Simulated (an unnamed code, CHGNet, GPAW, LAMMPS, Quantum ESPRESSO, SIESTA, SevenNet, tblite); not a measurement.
**How far do other methods lie from plane waves? Amorphous polyacrylonitrile (as short chains C14N4H18) at 540 K (108 atoms)**

One geometry of amorphous polyacrylonitrile (as short chains C14N4H18) at 540 K (108 atoms) is solved by several programs and methods. How far do their forces lie from a plane-wave PBE run?

Results are calculated, not measured.

## 1. The cell

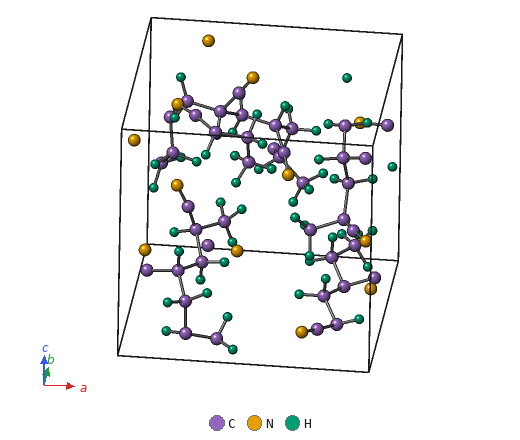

The cell (carbon purple, nitrogen orange, hydrogen teal). Bonds to atoms that aren't drawn are left out.

The cell holds 108 atoms (42 C, 12 N and 54 H), with edges of 10.88, 10.88 and 10.88 Å. Recipe: 3 polyacrylonitrile chains of 4 units with methyl end groups placed at random, at 0.938 g/cm³; overlaps pushed apart, then 20 ps at 800 K with MMFF94 bonds, angles, torsions, charges and radii (Halgren, J. Comput. Chem. 17, 490 (1996)) in harmonic and 12-6 forms. Snapshot after 30 ps at 540 K and fixed volume. The density is 0.938 g/cm³.

## 2. The reference input

Quantum ESPRESSO 7.5: Kohn-Sham DFT, PBE, SSSP efficiency 1.3.0 pseudopotentials, plane waves. Its input, pw.in:

```
&control
  calculation = 'scf'
  pseudo_dir = './pseudo'
  outdir = './tmp'
  disk_io = 'none'
  tprnfor = .true.
  tstress = .true.
/
&system
  ibrav = 0
  nat = 108
  ntyp = 3
  ecutwfc = 60
  ecutrho = 480
  nosym = .true.
  occupations = 'smearing'
  smearing = 'fd'
  degauss = 0.003675
/
&electrons
  conv_thr = 5.4e-07
  electron_maxstep = 100
  mixing_beta = 0.4
  mixing_mode = 'plain'
  diagonalization = 'david'
/
ATOMIC_SPECIES
C 12.011 C.upf
N 14.007 N.upf
H 1.008 H.upf
CELL_PARAMETERS angstrom
10.87734 0.00000 0.00000
0.00000 10.87734 0.00000
0.00000 0.00000 10.87734
ATOMIC_POSITIONS crystal
C 0.47688 0.28299 0.75057
C 0.47484 0.24542 0.87800
C 0.35162 0.20251 0.91225
C 0.26021 0.30208 0.93146
[... 102 atom lines left out ...]
H 0.67501 0.19023 0.56617
H 0.73766 0.17069 0.41153
K_POINTS gamma
```

```console
$ OMP_NUM_THREADS=1 mpirun -np 4 pw.x -in pw.in > output.txt
```

The job ended after 89 s (4 MPI ranks of Arm Neoverse V1, shared host; peak memory 2.8 GiB; 5.9 min of CPU time).

It converged with an r.m.s. force component of 1.1 eV/Å and a pressure of 1.5 GPa.

Its highest filled and lowest empty levels lie 5.45 eV apart on its k-points.

## 3. What was run beside it

- CHGNet: machine-learned potential, published weights.
- GPAW 26.7.0: PAW with atomic orbitals (LCAO), plane waves or a real-space grid of spacing h.
- Quantum ESPRESSO 7.5: plane waves; labels (QE) give functional, pseudopotential set and cutoffs of waves/density.
- SIESTA 5.4.2: numerical atomic orbitals, whose automatically made sets are far from complete, with PseudoDojo norm-conserving potentials that we converted to its format (checked against plane waves on the same files for H, C, O, Si, Ge and Ca alone); labels give functional, basis size, energy shift and mesh cutoff.
- SevenNet: machine-learned potential, published weights.
- tblite 0.8.0: extended tight binding, driven from Python.

All use the same cell and atoms, and the electronic-structure runs the same k-mesh.

## 4. Side by side

Differences are against the reference: forces as r.m.s. over components, share as that over the reference's r.m.s. force, slope as the fitted ratio of a run's forces to the reference's.

| run | Δ force, r.m.s. (meV/Å) | share (%) | slope | Δ pressure (GPa) | Δ gap (eV) | cores | CPU time | memory (GiB) |
| --- | --- | --- | --- | --- | --- | --- | --- | --- |
| reference | - | - | - | - | - | 4 | 5.9 min | 2.8 |
| CHGNet 0.3.0 potential | 272 | 25.0 | 0.891 | -0.229 | - | 1 | - | - |
| GPAW PBE, LCAO dzp, h 0.18 Å | 551 | 50.6 | 1.017 | - | 0.240 | 2 | - | - |
| GPAW PBE, LCAO dzp, h 0.28 Å (coarse) | 930 | 85.4 | 1.023 | - | 0.255 | 1 | - | - |
| GPAW PBE, LCAO sz(dzp), h 0.18 Å (coarse) | 3054 | 280 | 0.988 | - | 0.562 | 1 | - | - |
| GPAW PBE, grid h 0.18 Å | 31.2 | 2.86 | 1.002 | - | -0.0017 | 2 | - | - |
| GPAW RPBE, LCAO dzp, h 0.18 Å | 581 | 53.3 | 1.020 | - | 0.335 | 2 | - | - |
| QE PBE, sssp-1.3.0-efficiency, 30/240 Ry (coarse) | 197 | 18.0 | 1.000 | -4.20 | -0.0183 | 2 | 1.9 min | 1.1 |
| SIESTA PBE, DZP, shift 0.01 Ry, mesh 500 Ry | 679 | 62.4 | 1.037 | 3.27 | 0.192 | 2 | - | - |
| SIESTA PBE, SZ, shift 0.01 Ry, mesh 500 Ry (coarse) | 3243 | 298 | 1.019 | 18.7 | 0.455 | 1 | - | - |
| SIESTA PBE, SZ, shift 0.02 Ry, mesh 500 Ry (coarse) | 2900 | 266 | 1.052 | 17.2 | 0.490 | 1 | - | - |
| SIESTA PBE, SZP, shift 0.01 Ry, mesh 500 Ry (coarse) | 1852 | 170 | 1.005 | 8.96 | 0.339 | 2 | - | - |
| SevenNet 0 potential | 207 | 19.0 | 0.934 | -0.769 | - | 1 | - | - |
| SevenNet l3i5 potential | 152 | 14.0 | 1.002 | 0.113 | - | 1 | - | - |
| tblite GFN2-xTB | 576 | 52.9 | 1.033 | -3.51 | - | 1 | - | - |

Rows marked coarse were listed beforehand as settings not expected to be converged; some can still land near the reference.

CPU time is summed over cores on shared hosts, so it is rough.

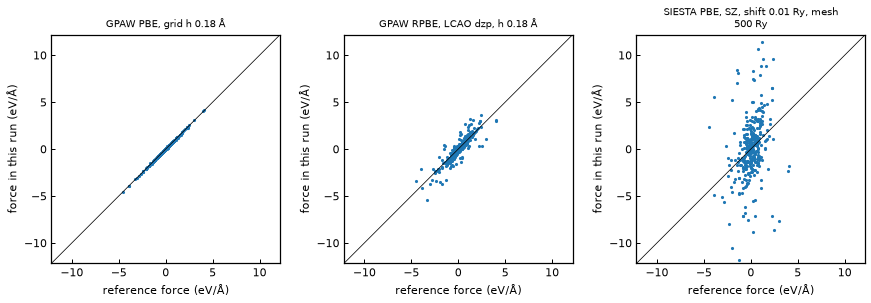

Force components against those of the reference; the line marks equality. Points beyond the frame are left out.

## 5. What came out

Forces lie from 2.9 % (GPAW PBE, grid h 0.18 Å) to 298 % (SIESTA PBE, SZ, shift 0.01 Ry, mesh 500 Ry, coarse) of the reference's r.m.s. force of 1.1 eV/Å away from it. Other PBE runs on plane waves or a grid: GPAW PBE, grid h 0.18 Å 2.9 % of the r.m.s. force; the reference has errors of its own, so differences under a few per cent don't tell which side is nearer the exact PBE result. The PBE runs in local orbitals, coarse settings apart, differ by 51 % (GPAW PBE, LCAO dzp, h 0.18 Å) to 62 % (SIESTA PBE, DZP, shift 0.01 Ry, mesh 500 Ry); basis, grid and potentials can all enter, and differences of this size make the forces unusable. Tight binding differs by 53 % (tblite GFN2-xTB); it is another model, with fitted parameters of its own, and the xTB methods hold dispersion.

Machine-learned potentials differ by 14 % (SevenNet l3i5 potential) to 25 % (CHGNet 0.3.0 potential); they were trained on other programs' data. Rows with another functional or a dispersion term differ by 53 % (GPAW RPBE, LCAO dzp, h 0.18 Å), which mixes the change of model with differences of basis and potentials. Runs with settings chosen to be coarse differ by 18 % (QE PBE, sssp-1.3.0-efficiency, 30/240 Ry) to 298 % (SIESTA PBE, SZ, shift 0.01 Ry, mesh 500 Ry), their programs' other errors included. From GPAW PBE, LCAO dzp, h 0.28 Å to the finer GPAW PBE, LCAO dzp, h 0.18 Å the share falls from 85 to 51 %. Pressures at PBE, coarse settings apart, lie +3.27 GPa from the reference's. Gaps at PBE, coarse settings apart, lie -0.00 to +0.24 eV from the reference's.

**Limits.** Periodic xTB results under one method name differ between programs and library versions. The reference's pressure holds the uncorrected Pulay stress of its 60 Ry basis, so small pressure differences may be the reference's own error. Machine-learned potentials mimic data converged in k, so the reference's own k-point error enters their differences. The network of contacts between molecules at the start is that of the classical potential that made the cell, and needn't be the one that DFT or experiment would give. The reference's PBE has no dispersion term, which matters for the binding between molecules or layers. The density was typed from a rule of thumb and may lie off the real one at this temperature. The electronic-structure runs sample only Γ, in a cell whose shortest periodic width is 11 Å. Where levels are smeared, the DFT runs use Fermi–Dirac occupations at 580 K (0.05 eV), and energies are free energies. The reference's cutoffs and mesh weren't converged further here.

[Logs are printed without paths, hosts, clocks, repeated set-up lines and the standing remarks that a program may print on its own settings, such as how far it seeks lower states.]

[Hosts, paths, dates, database ids (printed as entryN), source tags and the programs' standing remarks are cut or masked in the printed files.]

[Cells were taken only where this reference lay near another plane-wave run.]

[The MMFF94 radii named for the starting cell were scaled by 0.96; in molecules described by MMFF94, hydrogen bound to N, O or S took a small fixed 12-6 site in their place.]
